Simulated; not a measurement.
## YbGa₁₇N₁₈: single-point calculation (part 1 of 4)

YbGa₁₇N₁₈ (defect cell, 36 atoms in the cell), computed with DFT PBE+U, scalar-relativistic, plane waves, PAW, Ueff = 6 eV on Yb f, spin-polarised.

The structure derives from a Materials Project entry. It belongs to a series of runs on one base structure; here: search for the state of the open shells. Figures and captions count atoms from 1; the log counts them from 0 in places.

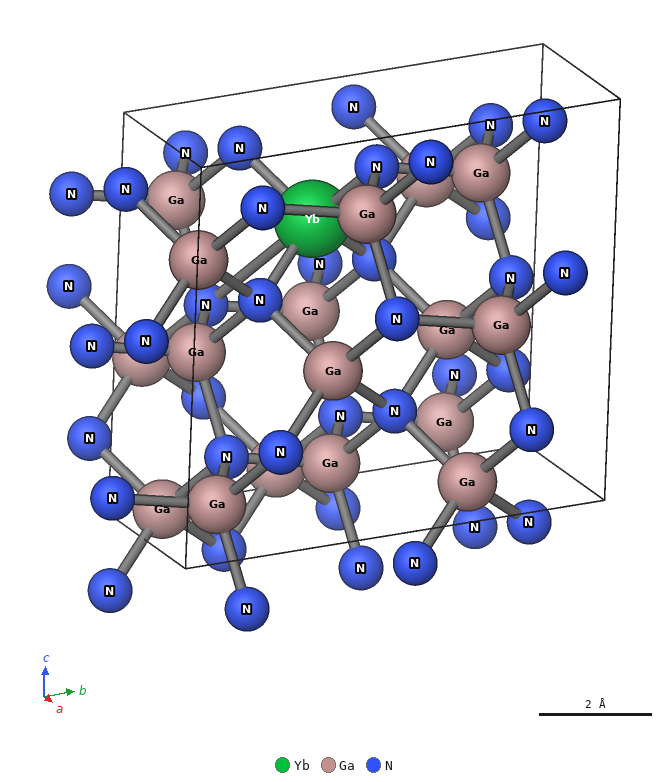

*The input geometry (ball-and-stick view of the cell of the calculation, seen slightly off an axis; bonded neighbours outside the cell are drawn too). An atom can appear more than once, as a periodic image.*

Summary:

- outcome: converged
- electrons treated: 335
- free energy: −85029.0648 eV
- Fermi energy: 10.677 eV
- gap on the k-point mesh: 1.87 eV
- net moment of the cell: 1.00 μB
- integrated absolute moment: 1.05 μB
- largest force (length of the vector): 4.478 eV/Å
- hardware: 8 threads of Arm Neoverse V2, 24 GiB of memory available, shared host
- wall time: 48 s (CPU time 6 min)
- peak memory: 0.97 GiB

Notes:

The k-point mesh is coarse (a preliminary or cheap run), so energies and forces are approximate. The electronic state found may not be the lowest one. The program warns: a screening estimate came out negative during mixing; the state was not tested for a lower one. So coarse a mesh can miss the band edges, so the true gap of this method can be much smaller, or zero. DFT+U on an f shell has many self-consistent states, and spin–orbit coupling is left out here.

The input:
```yaml
crystal:
  lattice:
    - [4.8275356946, 2.7871790329, 5.2431089265]
    - [-4.8275356947, 2.7871790328, 5.2431089265]
    - [1.0e-10, -5.5743580657, 5.2431089265]
  atoms:
    - { symbol: Yb, position: [0.3886005034, 0.3886005034, 0.7219338368], spin: 1.0 }
    - { symbol: Ga, position: [0.3886005034, 0.7219338368, 0.3886005034] }
    - { symbol: Ga, position: [0.7219338368, 0.0552671701, 0.7219338368] }
    - { symbol: Ga, position: [0.3886005034, 0.0552671701, 0.0552671701] }
    - { symbol: Ga, position: [0.7219338368, 0.3886005034, 0.3886005034] }
    - { symbol: Ga, position: [0.0552671701, 0.7219338368, 0.7219338368] }
    - { symbol: Ga, position: [0.7219338368, 0.7219338368, 0.0552671701] }
    - { symbol: Ga, position: [0.0552671701, 0.0552671701, 0.3886005034] }
    - { symbol: Ga, position: [0.0552671701, 0.3886005034, 0.0552671701] }
    - { symbol: Ga, position: [0.444156059, 0.7774893923, 0.7774893923] }
    - { symbol: Ga, position: [0.444156059, 0.1108227256, 0.444156059] }
    - { symbol: Ga, position: [0.7774893923, 0.444156059, 0.7774893923] }
    - { symbol: Ga, position: [0.444156059, 0.444156059, 0.1108227256] }
    - { symbol: Ga, position: [0.7774893923, 0.7774893923, 0.444156059] }
    - { symbol: Ga, position: [0.1108227256, 0.1108227256, 0.7774893923] }
    - { symbol: Ga, position: [0.7774893923, 0.1108227256, 0.1108227256] }
    - { symbol: Ga, position: [0.1108227256, 0.444156059, 0.444156059] }
    - { symbol: Ga, position: [0.1108227256, 0.7774893923, 0.1108227256] }
    - { symbol: "N", position: [0.5141772744, 0.5141772744, 0.8475106077] }
    - { symbol: "N", position: [0.5141772744, 0.8475106077, 0.5141772744] }
    - { symbol: "N", position: [0.8475106077, 0.180843941, 0.8475106077] }
    - { symbol: "N", position: [0.5141772744, 0.180843941, 0.180843941] }
    - { symbol: "N", position: [0.8475106077, 0.5141772744, 0.5141772744] }
    - { symbol: "N", position: [0.180843941, 0.8475106077, 0.8475106077] }
    - { symbol: "N", position: [0.8475106077, 0.8475106077, 0.180843941] }
    - { symbol: "N", position: [0.180843941, 0.180843941, 0.5141772744] }
    - { symbol: "N", position: [0.180843941, 0.5141772744, 0.180843941] }
    - { symbol: "N", position: [0.2363994966, 0.5697328299, 0.5697328299] }
    - { symbol: "N", position: [0.2363994966, 0.9030661632, 0.2363994966] }
    - { symbol: "N", position: [0.5697328299, 0.2363994966, 0.5697328299] }
    - { symbol: "N", position: [0.2363994966, 0.2363994966, 0.9030661632] }
    - { symbol: "N", position: [0.5697328299, 0.5697328299, 0.2363994966] }
    - { symbol: "N", position: [0.9030661632, 0.9030661632, 0.5697328299] }
    - { symbol: "N", position: [0.5697328299, 0.9030661632, 0.9030661632] }
    - { symbol: "N", position: [0.9030661632, 0.2363994966, 0.2363994966] }
    - { symbol: "N", position: [0.9030661632, 0.5697328299, 0.9030661632] }
  host:
    lattice:
      - [3.2183571298, 0.0, 0.0]
      - [-1.6091785649, 2.7871790328, 0.0]
      - [0.0, 0.0, 5.2431089265]
    atoms:
      - { symbol: Ga, position: [0.6666666667, 0.3333333333, 0.4991348436] }
      - { symbol: Ga, position: [0.3333333333, 0.6666666667, 0.9991348436] }
      - { symbol: "N", position: [0.6666666667, 0.3333333333, 0.8758651564] }
      - { symbol: "N", position: [0.3333333333, 0.6666666667, 0.3758651564] }
basis:
  ecutwfc: 420
  xc_grid: 2
kpoints:
  mp_grid: { grid: [1, 1, 1], shift: [0.0, 0.0, 0.0] }
hamiltonian:
  xc: pbe
  hubbard: { sites: [{ species: Yb, l: f, u_eff: 6.0 }] }
scf:
  occupations: { method: gaussian, width: 0.02 }
output:
  forces: true
  stress: false
  eigenvalues: true
  populations: true
  hubbard: { sites: [{ species: Yb, l: f }] }
magnetization:
  spin_polarized: true
```

Command:
```bash
dft run input.yaml --threads 8 --pin off --max-ram 16384MiB --backend cpu --events-out ev --progress --plain --runs-dir out
```

What the program printed:
```
Yb: projections on atomic orbitals take those of the free atom [Kr 4d10] 4f14 5s2 5p6 5d0 6s2, of charge +0.00 (hamiltonian.pseudopotentials.projection_atoms); the dataset's partial waves leave at most 1.5e-4 of an orbital's norm unspanned inside its sphere
Ga: projections on atomic orbitals take those of the free atom [Ar] 3d10 4s2 4p1, of charge +0.00 (hamiltonian.pseudopotentials.projection_atoms); the dataset's partial waves leave at most 1.1e-6 of an orbital's norm unspanned inside its sphere
N: projections on atomic orbitals take those of the free atom [He] 2s2 2p3, of charge +0.00 (hamiltonian.pseudopotentials.projection_atoms); the dataset's partial waves leave at most 9.3e-9 of an orbital's norm unspanned inside its sphere
Engine: dft, aarch64-unknown-linux-gnu
Pseudopotentials: kind: paw
Pseudopotential: Yb, paw, valence charge 24, recommended cutoff 420 eV (normal), Yb.paw
Pseudopotential: Ga, paw, valence charge 13, recommended cutoff 420 eV (normal), Ga.paw
Pseudopotential: N, paw, valence charge 5, recommended cutoff 420 eV (normal), N.paw
Functional definition: PBE
  parameter kappa = 0.804
  parameter beta = 0.06672455060314922
  exchange = pbe_x(kappa = kappa, mu = beta*pi^2/3)
  correlation = pbe_c(beta = beta)
Crystal: 36 atoms, lattice volume = 423.283 Å³
Basis set: ecut = 420 eV, 8267 PW (Γ), exchange–correlation on 108×108×108 points (8 copies of the dense FFT grid, shifted against one another)
Bands: 204, of which v1, the nominal top of the filled ones, is band 168 counted from 1 (167 counted from 0)
Symmetry: 6 space group operations
Space group: R3m (ITA 160), of the structure as read, at distance tolerance 7.5e-5 Å
Magnetic group: BNS 160.65 (UNI 1295), of the structure as read, at distance tolerance 7.5e-5 Å
k-points: 1
Non-local potential: Yb, projectors of the file, l = 0: 3, l = 1: 2, l = 2: 2, l = 3: 3
Non-local potential: Ga, projectors of the file, l = 0: 2, l = 1: 2, l = 2: 3, l = 3: 1
Non-local potential: N, projectors of the file, l = 0: 2, l = 1: 2, l = 2: 1
PAW form: soft (Blöchl's): semilocal exchange-correlation on the pseudo side does not see the compensation charge
PAW one-centre angular grid: Yb, 590 points (default); XC on 64 Gauss nodes
PAW one-centre angular grid: Ga, 590 points (default); XC on 64 Gauss nodes
PAW one-centre angular grid: N, 110 points (default); XC on 64 Gauss nodes
Initial density: superposition of atomic densities (chi_scale 0.1, normalization cell, long waves kept (reshape's long-wave potential 0.34 eV rms))
Starting moments: Σ|m| = 1 μB on 1 of 36 sites
Initial wavefunctions: pseudopotential atomic-orbital guess
Functional: x = pbe(κ = 0.804, μ = 0.2195149727645171), c = pbe(β = 0.06672455060314922)
```
